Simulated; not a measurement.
**AlCu: single-point calculation**

AlCu (P4mm, 2 atoms in the cell), computed with DFT PBE, scalar-relativistic, plane waves, PAW, PAW set soft_1, no spin polarisation.

The structure derives from a Materials Project entry. Figures and captions count atoms from 1; the log counts them from 0 in places.

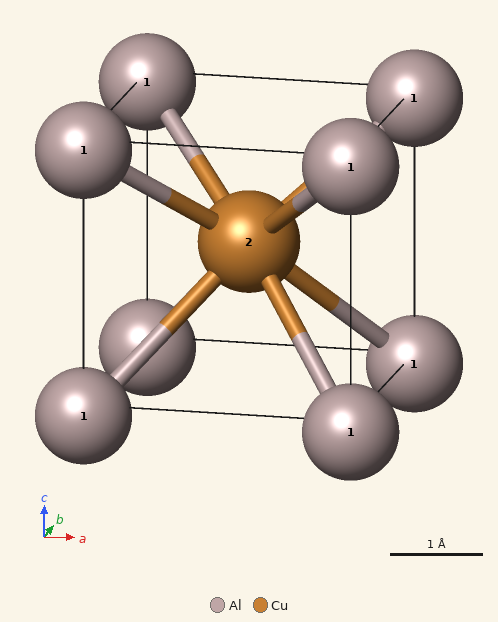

*The structure as given in the input (ball-and-stick view of the cell of the calculation, set on other vectors, seen slightly off an axis; atoms are numbered from 1 in the order of the input).*

Key numbers

| quantity | value |
| --- | --- |
| outcome | converged |
| space group (tolerance 0.01 Å) | P4mm (99) |
| electrons treated | 22 |
| free energy | −7162.9178 eV |
| Fermi energy | 12.527 eV |
| gap on the k-point mesh | none (metallic) |
| pressure | −1.35 GPa |
| largest force (length of the vector) | 0.624 eV/Å |
| hardware | 1 thread of Arm Neoverse N1, 98 GiB of memory available, shared host |
| wall time | 41 s |
| peak memory | 0.43 GiB |

Input
```yaml
crystal:
  lattice:
    - [3.0172845201, 0.0, 0.0]
    - [0.0, 3.0172845201, 0.0]
    - [0.0, 0.0, 3.0172845201]
  atoms:
    - { symbol: Al, position: [-0.0407693074, 0.0, 0.0] }
    - { symbol: Cu, position: [0.5173105881, 0.5, 0.5] }
basis:
  ecutwfc: 520.0
kpoints:
  mp_grid: { grid: [14, 14, 14] }
hamiltonian:
  xc: pbe
  pseudopotentials: { kind: paw, paw: { folder: soft_1 } }
scf:
  occupations: { method: gaussian, width: 0.15 }
output:
  forces: true
  stress: true
  eigenvalues: true
  write_density: true
  write_potential: true
  elf: true
  volumetric_format: npy
```

Run as:
```bash
dft run input.yaml --threads 1 --pin off --max-ram 2048MiB --backend cpu --events-out ev --progress --plain --runs-dir out
```

What the program printed
```
Engine: dft, aarch64-unknown-linux-gnu
Pseudopotentials: kind: paw
Pseudopotential: Al, paw, valence charge 3, recommended cutoff 420 eV (normal), [file]
Pseudopotential: Cu, paw, valence charge 19, recommended cutoff 420 eV (normal), [file]
Functional definition: PBE
  parameter kappa = 0.804
  parameter beta = 0.06672455060314922
  exchange = pbe_x(kappa = kappa, mu = beta*pi^2/3)
  correlation = pbe_c(beta = beta)
Crystal: 2 atoms, lattice volume = 27.469 Å³
Basis set: ecut = 520 eV, 739 PW (Γ), exchange–correlation on 48×48×48 points (8 copies of the dense FFT grid, shifted against one another)
Bands: 15, of which v1, the nominal top of the filled ones, is band 11 counted from 1 (10 counted from 0)
Symmetry: 8 space group operations
Space group: P4mm (ITA 99), of the structure as read, at distance tolerance 3.0e-5 Å
k-points: 288 of 2744 (time reversal used)
Non-local potential: Al, projectors of the file, l = 0: 2, l = 1: 2, l = 2: 1
Non-local potential: Cu, projectors of the file, l = 0: 3, l = 1: 2, l = 2: 3, l = 3: 1
PAW form: soft (Blöchl's): semilocal exchange-correlation on the pseudo side does not see the compensation charge
PAW one-centre angular grid: Al, 110 points (default); XC on 64 Gauss nodes
PAW one-centre angular grid: Cu, 590 points (default); XC on 64 Gauss nodes
Initial density: superposition of atomic densities (chi_scale 0.1, normalization cell, long waves kept (reshape's long-wave potential 0.00 eV rms))
Initial wavefunctions: pseudopotential atomic-orbital guess
Functional: x = pbe(κ = 0.804, μ = 0.2195149727645171), c = pbe(β = 0.06672455060314922)
SCF iter   1: F=—  HF=-7165.172434 eV  |F-HF|=—  |Δ(HF+E_count)|=         —  Δρ=3.09e-1  dr2=1.80e1  ethr=3.10e-3  ⟨swp⟩=4.1  Hψ=19306  notcnv=0
preconditioner: auto → none  [metal: Δε(μ)=0.023 eV  Ē_g=8.163 eV  σ=0.150 eV  W_gap=0.09  n_scr=6 (ndim 8)  ℏωp=26.5 eV  f_vac=0.000  D(μ)=0.69/eV (n_scr^D=6)  sad-step TF]
SCF iter   2: F=—  HF=-7163.618880 eV  |F-HF|=—  |Δ(HF+E_count)|=    1.55e0  Δρ=1.51e-1  dr2=4.86e0  ethr=3.10e-3  ⟨swp⟩=2.3  Hψ=9904  notcnv=0  defer=8
SCF iter   3: F=—  HF=-7163.017915 eV  |F-HF|=—  |Δ(HF+E_count)|=   6.01e-1  Δρ=5.62e-2  dr2=6.16e-1  ethr=3.10e-3  ⟨swp⟩=2.4  Hψ=8133  notcnv=0  defer=8
SCF iter   4: F=—  HF=-7162.921499 eV  |F-HF|=—  |Δ(HF+E_count)|=   9.64e-2  Δρ=1.15e-2  dr2=3.25e-2  ethr=2.80e-3  ⟨swp⟩=2.1  Hψ=7258  notcnv=0  defer=18
SCF iter   5: F=—  HF=-7162.918575 eV  |F-HF|=—  |Δ(HF+E_count)|=   2.92e-3  Δρ=4.51e-3  dr2=4.25e-3  ethr=1.48e-4  ⟨swp⟩=2.1  Hψ=6547  notcnv=0  defer=18
SCF iter   6: F=—  HF=-7162.917937 eV  |F-HF|=—  |Δ(HF+E_count)|=   6.38e-4  Δρ=1.62e-3  dr2=5.43e-4  ethr=1.93e-5  ⟨swp⟩=1.0  Hψ=5787  notcnv=0  defer=18
SCF iter   7: F=—  HF=-7162.917850 eV  |F-HF|=—  |Δ(HF+E_count)|=   8.80e-5  Δρ=3.84e-4  dr2=2.86e-5  ethr=2.47e-6  ⟨swp⟩=1.2  Hψ=4499  notcnv=0  defer=18
SCF iter   8: F=—  HF=-7162.917848 eV  |F-HF|=—  |Δ(HF+E_count)|=   1.93e-6  Δρ=1.63e-5  dr2=5.15e-8  ethr=4.55e-10  ⟨swp⟩=7.7  Hψ=31334  notcnv=0
SCF iter   9: F=-7162.917848 eV  HF=-7162.917848 eV  |F-HF|=6.13e-10  |Δ(HF+E_count)|=   1.08e-8  Δρ=1.67e-6  dr2=6.38e-10  ethr=2.34e-10  ⟨swp⟩=4.9  Hψ=21807  notcnv=0
the search or the solves at the SCF's close seem to have found levels that the self-consistency loop had missed (the run counts 1). By its estimate they hold under 1e-12 electrons; where the run keeps them, the occupations were computed again with them
SCF 1 converged in 9 iterations: F = -7162.917848 eV  dr2 = 6.38e-10
  greatest PAW one-centre occupation: 0.999 electrons in one spin orbital (limit 2), on the Cu atom at site 1 (counted from 0), in its partial waves of l = 0
SCF converged after 9 iterations
Free energy (F): -7162.917848 eV
Harris-Foulkes:  -7162.917848 eV  (|F-HF|=6.13e-10)
Internal energy: -7162.909251 eV  (E = F + TS)
E sigma→0 (E₀):  -7162.913549 eV
Entropy (-TS):   -0.008597 eV (-4.298 meV/atom)
Fermi energy:    12.527038 eV
--- Per-component energies (eV) ---
  E_band       = -441.959350
  E_kinetic    = 285.152270
  E_local      = -5705.012558  (includes V_loc(G=0)·N_el)
  E_nonlocal   = 897.456379
  E_hartree    = 2471.320420
  E_xc         = -107.294886
  E_vxc        = -119.101202  (∫ρ·V_xc dr)
  E_paw        = -2283.261086  (= ΣΔE_a)
  E_vpaw       = -743.093134  (= ΣTr[D̂ρ^β])
  E_aug_tail   = 0.000373  (compensation charges beyond the density's cutoff)
  E_ewald      = -2721.270164
  E_smearing   = -0.008597  (= −TS)
  E_closure    = 0.000000  (closes the sum)
  Σ components = -7162.917848   (vs F -7162.917848, Δ=0.00e0)
--- Forces (eV/Å), atoms counted from 1 ---
  atom   1  Al     0.62386974     0.00000000     0.00000000
  atom   2  Cu    -0.62388351    -0.00000000     0.00000000
  max |Σ_I F_I| component: 1.38e-5 eV/Å
--- Stress (GPa, compression-positive) ---
       -2.042108      -0.000000       0.000000
       -0.000000      -1.005532       0.000000
        0.000000       0.000000      -1.005532
  P = ⅓ Tr σ = -1.3511 GPa (-13.511 kbar)
--- Band table (eV; the first three rows and the last of 288) ---
  k-point 0: bands = ["-101.3711", "-58.7357", "-58.7357", "-58.7240", "1.2288", "7.7636", "7.7820", "8.7559", "8.7757", "8.7757", "16.3344", "16.3344", "16.3909", "18.8117", "18.8337"]
  k-point 1: bands = ["-101.3711", "-58.7360", "-58.7356", "-58.7240", "1.3138", "7.7688", "7.7931", "8.7314", "8.7527", "8.7789", "15.3331", "16.4374", "16.5132", "18.8474", "19.6198"]
  k-point 2: bands = ["-101.3710", "-58.7370", "-58.7356", "-58.7239", "1.5679", "7.7697", "7.8263", "8.6661", "8.6900", "8.7859", "13.7162", "16.7407", "16.8140", "18.9384", "20.5453"]
  k-point 287: bands = ["-101.3701", "-58.7416", "-58.7416", "-58.7299", "7.2221", "7.2570", "7.2570", "9.1464", "9.1573", "13.2013", "13.2013", "13.3665", "14.1015", "14.8586", "14.8586"]
```

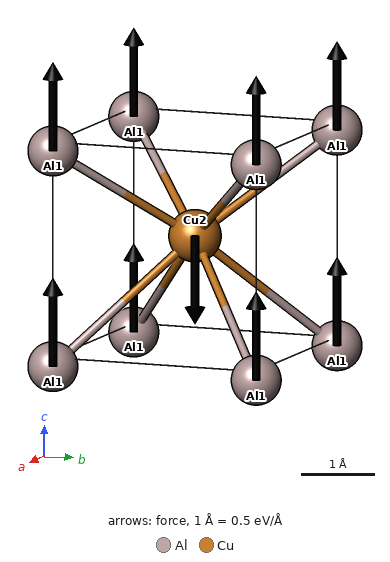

*Forces on the atoms as black arrows (ball-and-stick view of the cell of the calculation, set on other vectors, seen slightly off an axis; atoms are numbered from 1 in the order of the input).*

The largest act on Cu2 (0.62 eV/Å); Al1 (0.62 eV/Å). The geometry is not a stationary point of this energy.

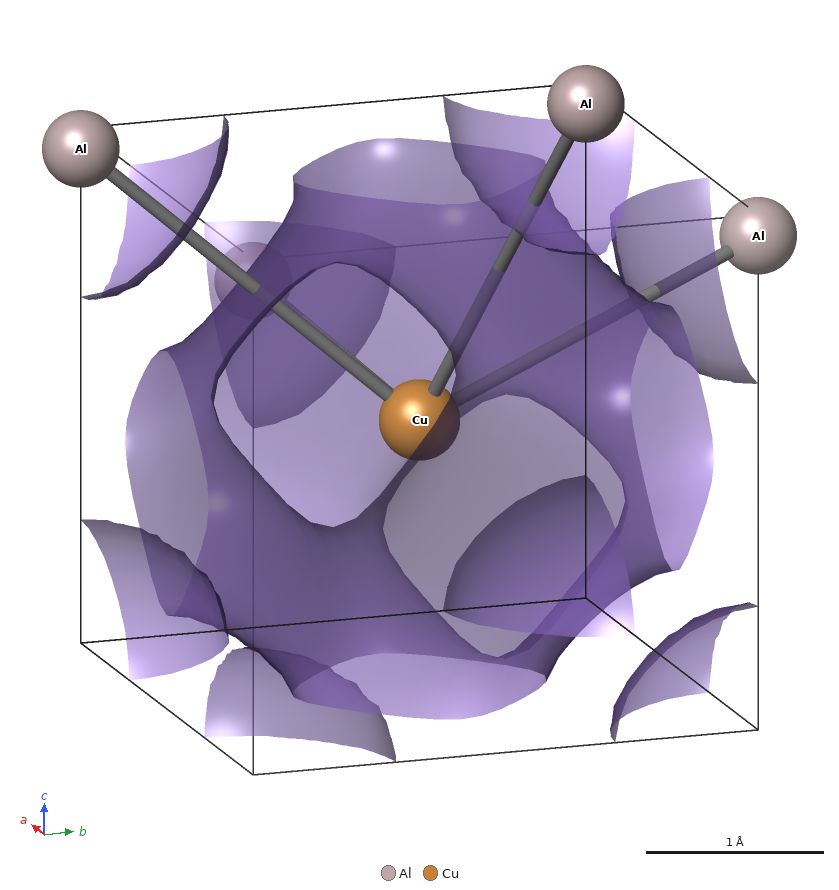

*Isosurface of the ELF at 0.4 (purple), seen at an oblique angle. Only the valence region is drawn (cores and ρ < 0.01 e/Å³ removed). Sticks mark near contacts. The outline is the cell set on symmetry axes.*

Values along the shortest contacts: Al–Cu (2.52 Å): the ELF is about 0.45 at the midpoint, as expected for metallic bonding. Al–Cu (2.72 Å): the ELF is about 0.40 at the midpoint, as expected for nearly free electrons, as in a simple metal. Core electrons are frozen (PAW), so the fields are smoothed inside the atomic spheres.

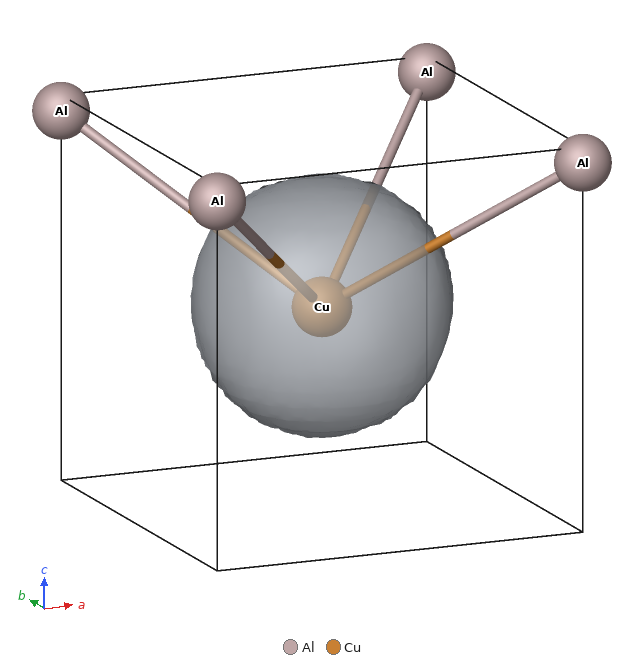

*Isosurface of the valence charge density (pseudo) at 0.4 e/Å³ (grey), seen slightly off an axis. Sticks mark near contacts. The outline is the cell set on symmetry axes.*

At this value the density breaks into separate islands; it holds about 75 % of the electrons treated as valence (semicore included). It is pinched off along the Al–Cu (2.52 Å) and Al–Cu (2.72 Å) contacts. On the grid the lowest density along these lines, outside the cores, is 0.24 e/Å³ (Al–Cu, 2.52 Å) and 0.2 e/Å³ (Al–Cu, 2.72 Å).

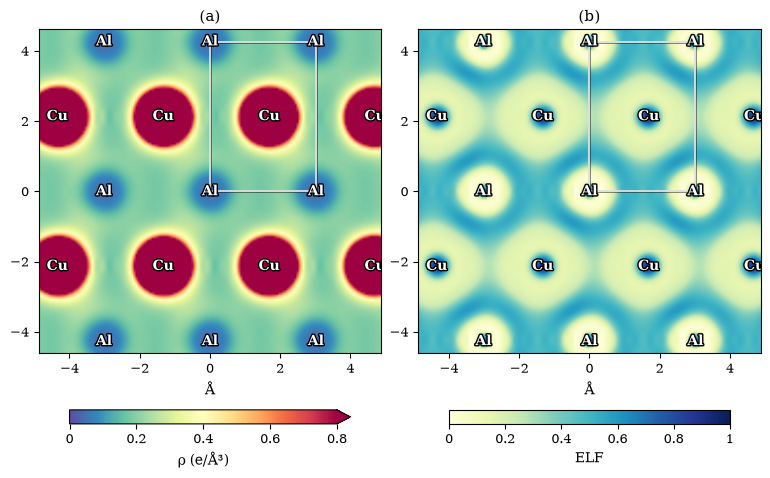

*(a) valence electron density; (b) electron localisation function on the (110) plane of the conventional cell.*

Al–Cu (2.52 Å): the density is about 0.29 e/Å³ at the midpoint; the ELF is about 0.45 at the midpoint, which marks metallic bonding. Al–Cu (2.72 Å): the density is about 0.22 e/Å³ at the midpoint; the ELF is about 0.40 at the midpoint, as expected for metallic bonding. Away from the nuclei the density in this plane falls to 0.16 e/Å³ at its lowest. The strong features right at Cu lie inside the PAW spheres (semicore, d or f shells) and say nothing about bonding.
